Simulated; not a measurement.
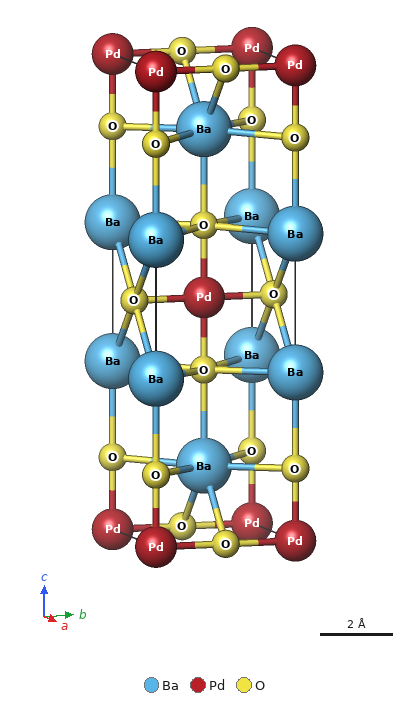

*The input geometry (ball-and-stick view of the cell 2 times as large as that of the calculation, set on its symmetry axes, seen slightly off an axis).*

Single-point calculation of Ba₂PdO₃ (part 1 of 2)

Ba₂PdO₃ (Immm, 6 atoms in the cell), computed with DFT PBEsol+U, scalar-relativistic, plane waves, PAW, Ueff = 2 eV on Pd atom 3 d, spin-polarised.

The structure derives from an entry of the Crystallography Open Database. It belongs to a series of runs on one base structure; here: from atoms, default search. Figures and captions count atoms from 1; the log counts them from 0 in places.

## Log
```
basis.fft_grid_basis auto: the FFT boxes are laid along the combinations [[1, -1, 0], [0, 1, 0], [0, 1, 1]] of the cell's own vectors, 5.600, 7.232 and 3.836 Å long. The dense box has 40×50×27 points. Along the cell's own vectors, as sized, it would have 50×50×50, 2.31 times as many. Of the 8 symmetry operations that the crystal satisfies within crystal.symmetry.tolerance (time reversal apart; of a slab, those that keep its plane) the dense box along the cell's own vectors carries 8, and the one as laid loses 6 of those. basis.fft_grid_basis: typed keeps the cell's own vectors: state it where this run's energies or levels are differenced outside the engine with another run's, or held beside a run that keeps those vectors. Those combinations have planes normal to reciprocal vector 3, as the cell's own vectors have. Each planar average written beside output.write_density, output.write_potential has a row for each plane of the box: 27. The volumetric files lie along those combinations, not along the cell's own vectors: a cube or XSF file states them, and fields.json those of NumPy files.
Ba: projections on atomic orbitals take those of the free atom [Kr 4d10] 5s2 5p6 6s2, of charge +0.00 (hamiltonian.pseudopotentials.projection_atoms); the dataset's partial waves leave at most 9.7e-6 of an orbital's norm unspanned inside its sphere
Pd: projections on atomic orbitals take those of the free atom [Ar 3d10] 4s2 4p6 4d10, of charge +0.00 (hamiltonian.pseudopotentials.projection_atoms); the dataset's partial waves leave at most 1.0e-5 of an orbital's norm unspanned inside its sphere
O: projections on atomic orbitals take those of the free atom [He] 2s2 2p4, of charge +0.00 (hamiltonian.pseudopotentials.projection_atoms); the dataset's partial waves leave at most 1.9e-8 of an orbital's norm unspanned inside its sphere
Engine: dft, aarch64-unknown-linux-gnu
Pseudopotentials: kind: paw
Pseudopotential: Ba, paw, valence charge 10, recommended cutoff 420 eV (normal), Ba.paw
Pseudopotential: Pd, paw, valence charge 18, recommended cutoff 420 eV (normal), Pd.paw
Pseudopotential: O, paw, valence charge 6, recommended cutoff 420 eV (normal), O.paw
Functional definition: PBEsol
  exchange = pbesol_x
  correlation = pbesol_c
Crystal: 6 atoms, lattice volume = 104.358 Å³
Basis set: ecut = 420 eV, 2043 PW (Γ), FFT grids on a1−a2, a2, a2+a3, exchange–correlation on 80×100×54 points (8 copies of the dense FFT grid, shifted against one another)
Bands: 35, of which v1, the nominal top of the filled ones, is band 28 counted from 1 (27 counted from 0)
Symmetry: 8 space group operations
Space group: Immm (ITA 71), of the structure as read, at distance tolerance 4.7e-5 Å
Magnetic group: BNS 71.533 (UNI 631), of the structure as read, at distance tolerance 4.7e-5 Å
k-points: 64 of 343
Non-local potential: Ba, projectors of the file, l = 0: 3, l = 1: 2, l = 2: 2, l = 3: 2
Non-local potential: Pd, projectors of the file, l = 0: 2, l = 1: 2, l = 2: 2, l = 3: 1
Non-local potential: O, projectors of the file, l = 0: 2, l = 1: 2, l = 2: 1
PAW form: soft (Blöchl's): semilocal exchange-correlation on the pseudo side does not see the compensation charge
PAW frozen core: Ba, regenerated for the run's functional, and the local potential with it (the file was generated under x = pbe(κ = 0.804, μ = 0.2195149727645171), c = pbe(β = 0.06672455060314922))
PAW frozen core: Pd, regenerated for the run's functional, and the local potential with it (the file was generated under x = pbe(κ = 0.804, μ = 0.2195149727645171), c = pbe(β = 0.06672455060314922))
PAW frozen core: O, regenerated for the run's functional, and the local potential with it (the file was generated under x = pbe(κ = 0.804, μ = 0.2195149727645171), c = pbe(β = 0.06672455060314922))
PAW one-centre angular grid: Ba, 194 points (default); XC on 64 Gauss nodes
PAW one-centre angular grid: Pd, 590 points (default); XC on 64 Gauss nodes
PAW one-centre angular grid: O, 110 points (default); XC on 64 Gauss nodes
Initial density: superposition of atomic densities (chi_scale 0.1, normalization cell, long waves kept (reshape's long-wave potential 0.16 eV rms))
Starting moments: Σ|m| = 2 μB on 1 of 6 sites
Initial wavefunctions: pseudopotential atomic-orbital guess
Functional: x = pbesol(κ = 0.804, μ = 0.12345679012345678), c = pbesol(β = 0.046)
SCF iter   1: F=—  HF=-20339.722092 eV  |F-HF|=—  |Δ(HF+E_count)|=         —  Δρ=1.85e-1 (↑1.85e-1 ↓1.40e-1)  dr2=2.98e2  dr2_m=6.66e-1  M=1.477 μB ∫|m|=1.690 μB  β_m=0.30  ethr=3.10e-3  ⟨swp⟩=11.7  Hψ=26405  notcnv=0
preconditioner: auto → Kerker (q_TF=auto, 2.459 Å⁻¹)  [metal: Δε(μ)=0.002 eV  Ē_g=11.081 eV  σ=0.050 eV  W_gap=0.03  n_scr=32 (ndim 8)  ℏωp=24.1 eV  f_vac=0.000  D(μ)=4.95/eV (n_scr^D=42)]
spin=Collinear: Kerker preconditioning applied to the charge; magnetization (m = ρ↑ − ρ↓) channel mixes plain (no charge-response kernel on spin).
SCF iter   2: F=—  HF=-20319.398190 eV  |F-HF|=—  |Δ(HF+E_count)|=    2.03e1  Δρ=6.93e-2 (↑4.24e-2 ↓6.93e-2)  dr2=7.66e0  dr2_m=1.30e0  M=0.286 μB ∫|m|=0.525 μB  β_m=0.30  ethr=3.10e-3  ⟨swp⟩=6.2  Hψ=17974  notcnv=0  defer=229
preconditioner: auto → Resta (q_TF=auto, 2.459 Å⁻¹)  ε∞=5.6  [insulator: Δε(μ)=0.059 eV  Ē_g=11.206 eV  σ=0.050 eV  W_gap=0.56  n_scr=32 (ndim 8)  ℏωp=24.1 eV  f_vac=0.000  D(μ)=1.07/eV (n_scr^D=2)  ε∞_Penn≈5.6]
spin=Collinear: Resta preconditioning applied to the charge; magnetization (m = ρ↑ − ρ↓) channel mixes plain (no charge-response kernel on spin).
SCF iter   3: F=—  HF=-20318.582569 eV  |F-HF|=—  |Δ(HF+E_count)|=   8.16e-1  Δρ=4.29e-2 (↑3.24e-2 ↓4.29e-2)  dr2=2.69e0  dr2_m=7.82e-1  M=0.172 μB ∫|m|=0.411 μB  β_m=0.30  ethr=3.10e-3  ⟨swp⟩=4.0  Hψ=10898  notcnv=0  defer=297
SCF iter   4: F=—  HF=-20318.266348 eV  |F-HF|=—  |Δ(HF+E_count)|=   3.16e-1  Δρ=2.56e-2 (↑2.52e-2 ↓2.56e-2)  dr2=8.73e-1  dr2_m=4.76e-1  M=0.101 μB ∫|m|=0.307 μB  β_m=0.30  ethr=3.10e-3  ⟨swp⟩=4.4  Hψ=9549  notcnv=0  defer=296
SCF iter   5: F=—  HF=-20318.191921 eV  |F-HF|=—  |Δ(HF+E_count)|=   7.44e-2  Δρ=1.85e-2 (↑1.85e-2 ↓1.60e-2)  dr2=6.78e-2  dr2_m=2.68e-1  M=0.091 μB ∫|m|=0.242 μB  β_m=0.30  ethr=1.56e-3  ⟨swp⟩=4.8  Hψ=9062  notcnv=0  defer=300
SCF iter   6: F=—  HF=-20318.255889 eV  |F-HF|=—  |Δ(HF+E_count)|=   6.40e-2  Δρ=1.33e-2 (↑1.31e-2 ↓1.33e-2)  dr2=1.97e-2  dr2_m=1.62e-1  M=0.048 μB ∫|m|=0.185 μB  β_m=0.30  ethr=1.21e-4  ⟨swp⟩=3.9  Hψ=8707  notcnv=0  defer=284
Mixer restart at iter 6: flushing history
spin-set hold released at iteration 6 (site moments contracting): the magnetisation degrees of freedom join the quasi-Newton model from the next iteration; the mixer history was flushed
SCF iter   7: F=—  HF=-20318.297698 eV  |F-HF|=—  |Δ(HF+E_count)|=   4.18e-2  Δρ=1.02e-2 (↑1.02e-2 ↓1.02e-2)  dr2=1.33e-2  dr2_m=9.70e-2  M=0.016 μB ∫|m|=0.143 μB  β_m=0.65  ethr=3.52e-5  ⟨swp⟩=1.3  Hψ=4571  notcnv=0  defer=283
SCF iter   8: F=—  HF=-20318.351394 eV  |F-HF|=—  |Δ(HF+E_count)|=   5.37e-2  Δρ=1.73e-3 (↑1.36e-3 ↓1.73e-3)  dr2=4.60e-3  dr2_m=1.06e-3  M=-0.000 μB ∫|m|=0.020 μB  β_m=0.61  ethr=2.37e-5  ⟨swp⟩=3.2  Hψ=8729  notcnv=0  defer=284
SCF iter   9: F=—  HF=-20318.351559 eV  |F-HF|=—  |Δ(HF+E_count)|=   1.65e-4  Δρ=8.13e-4 (↑8.13e-4 ↓5.21e-4)  dr2=9.69e-4  dr2_m=2.81e-4  M=0.000 μB ∫|m|=0.016 μB  β_m=0.67  ethr=8.22e-6  ⟨swp⟩=2.1  Hψ=8374  notcnv=0  defer=283
SCF iter  10: F=—  HF=-20318.351723 eV  |F-HF|=—  |Δ(HF+E_count)|=   1.64e-4  Δρ=4.02e-4 (↑2.24e-4 ↓4.02e-4)  dr2=1.67e-4  dr2_m=7.53e-5  M=0.000 μB ∫|m|=0.010 μB  β_m=0.79  ethr=1.73e-6  ⟨swp⟩=2.1  Hψ=7098  notcnv=0  defer=282
SCF iter  11: F=—  HF=-20318.351791 eV  |F-HF|=—  |Δ(HF+E_count)|=   6.81e-5  Δρ=1.17e-4 (↑8.94e-5 ↓1.17e-4)  dr2=2.10e-5  dr2_m=6.98e-6  M=0.000 μB ∫|m|=0.003 μB  β_m=0.87  ethr=2.98e-7  ⟨swp⟩=2.1  Hψ=6699  notcnv=0  defer=282
SCF iter  12: F=—  HF=-20318.351797 eV  |F-HF|=—  |Δ(HF+E_count)|=   6.02e-6  Δρ=5.73e-5 (↑5.73e-5 ↓5.13e-5)  dr2=8.12e-6  dr2_m=6.10e-7  M=0.000 μB ∫|m|=0.000 μB  β_m=0.70  ethr=3.75e-8  ⟨swp⟩=2.0  Hψ=7470  notcnv=0  defer=282
SCF iter  13: F=—  HF=-20318.351796 eV  |F-HF|=—  |Δ(HF+E_count)|=   1.07e-6  Δρ=1.46e-5 (↑1.46e-5 ↓1.11e-5)  dr2=2.21e-7  dr2_m=8.54e-8  M=0.000 μB ∫|m|=0.000 μB  β_m=0.85  ethr=1.45e-8  ⟨swp⟩=2.0  Hψ=6850  notcnv=0  defer=282
iter 14 did not close the SCF: its close was put off for a magnetic moment that had not settled (scf_convergence_deferred on its scf_iter line)
SCF iter  14: F=-20318.351796 eV  HF=-20318.351796 eV  |F-HF|=3.20e-8  |Δ(HF+E_count)|=   5.71e-8  Δρ=4.32e-6 (↑2.50e-6 ↓4.32e-6)  dr2=4.15e-8  dr2_m=2.37e-9  M=0.000 μB ∫|m|=0.000 μB  β_m=0.74  ethr=1.79e-10  ⟨swp⟩=20.1  Hψ=41152  notcnv=0
iter 15 did not close the SCF: its close was put off for a magnetic moment that had not settled (scf_convergence_deferred on its scf_iter line)
SCF iter  15: F=-20318.351796 eV  HF=-20318.351796 eV  |F-HF|=1.46e-11  |Δ(HF+E_count)|=   7.16e-9  Δρ=1.19e-6 (↑1.19e-6 ↓5.94e-7)  dr2=1.55e-9  dr2_m=4.13e-10  M=-0.000 μB ∫|m|=0.000 μB  β_m=0.87  ethr=7.40e-11  ⟨swp⟩=6.4  Hψ=26661  notcnv=0
SCF iter  16: F=-20318.351796 eV  HF=-20318.351796 eV  |F-HF|=1.78e-10  |Δ(HF+E_count)|=  4.73e-10  Δρ=3.76e-7 (↑3.76e-7 ↓2.24e-7)  dr2=3.17e-10  dr2_m=3.23e-11  M=-0.000 μB ∫|m|=0.000 μB  ethr=2.76e-12  ⟨swp⟩=5.6  Hψ=23062  notcnv=0
SCF 1 converged in 16 iterations: F = -20318.351796 eV  dr2 = 3.17e-10
  greatest PAW one-centre occupation: 0.999 electrons in one spin orbital (limit 2), on the Pd atom at site 2 (counted from 0), in its partial waves of l = 0
```

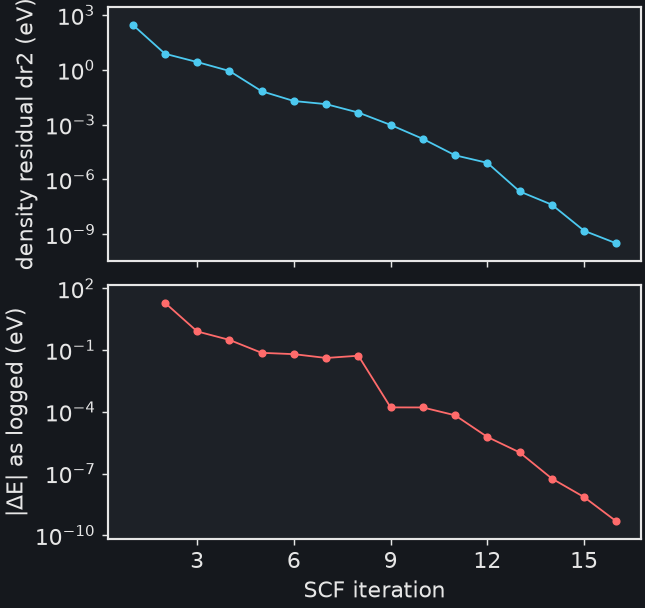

*Convergence of the self-consistent field: density residual dr2 and size of the energy change against the SCF iteration.*

The residual falls at every step.

```
WARN: the starting moments were not kept: the SCF closed with an absolute magnetisation of 7.1e-6 μB, where they sum to 2 μB in size (1 site). That is at most 0.1 of that sum. Measured as dr2_m measures the in/out step, that magnetisation stands 1.2e-11 eV from none, at or under the dr2_threshold of 1.0e-7 eV: it is no larger than a step whose dr2_m would equal this threshold. The system may hold no moment; this SCF shows only that its start led to no more than that. To try another start: raise the starting moments (crystal.atoms[].spin, magnetization.per_species, magnetization.initial_magnetization, or on a non-collinear deck that types none of these the spinor_matrix: blocks that start its atoms; where the total moment is fixed, keep their sum and leave initial_magnetization as it is; typed ones take the place of any that the run laid by itself, positive ones on a crystal's lanthanoids without a Hubbard term where scf.initial_density.shell_occupations: [] is typed) or, if the notice of its spin-set hold's release reads "site moments contracting" or "site moments show no strong build", lengthen the hold (scf.mixing.spin_hold: { on: { confirm: 4 } }). Each may lead to a state that holds a moment. A second SCF, from the converged charge density, with the starting moments and any scf.initial_density.shell_occupations laid on it anew, would have followed, and was not run: the deck does not ask for one (magnetization.retry_lost_moments is false, the default). To let it run, set magnetization.retry_lost_moments: true and run the deck again, where that key's refused combinations let it; where memory then withholds it, that run's warning says so.
SCF converged after 16 iterations
Magnetization: -0.0000 μB (28.0000 up, 28.0000 down)
Absolute magnetization: 0.0000 μB (∫|ρ↑−ρ↓|, with the PAW one-centre terms)
Spin contamination: 0.0000 ħ² per cell (⟨S²⟩ above its minimum at these occupations)
Per-site moments (μB) at R_I (Å): [(-9.398711179713769e-8, 1.1111389349940002), (-9.39871119672097e-8, 1.111138934994), (-1.1910844929235945e-6, 0.8355544763643001), (1.0907909493330295e-6, 0.8415000453749999), (1.21603986420807e-6, 0.8355544763643001), (1.216039864337394e-6, 0.8355544763643001)]
Free energy (F): -20318.351796 eV
Harris-Foulkes:  -20318.351796 eV  (|F-HF|=1.78e-10)
Internal energy: -20318.351796 eV  (E = F + TS)
E sigma→0 (E₀):  -20318.351796 eV
Entropy (-TS):   -0.000000 eV (-0.000 meV/atom)
Fermi energy:    10.711615 eV
```

Run time: the run behind this (6 atoms in its input) needed 24 s (wall time) on 4 threads of Arm Neoverse V1, with a peak memory of 0.8 GiB. Command: `dft run input.yaml --threads 4 --pin off --max-ram 6144MiB --backend cpu --events-out ev --progress --plain --runs-dir out`. The host was shared, and the program was a development build.
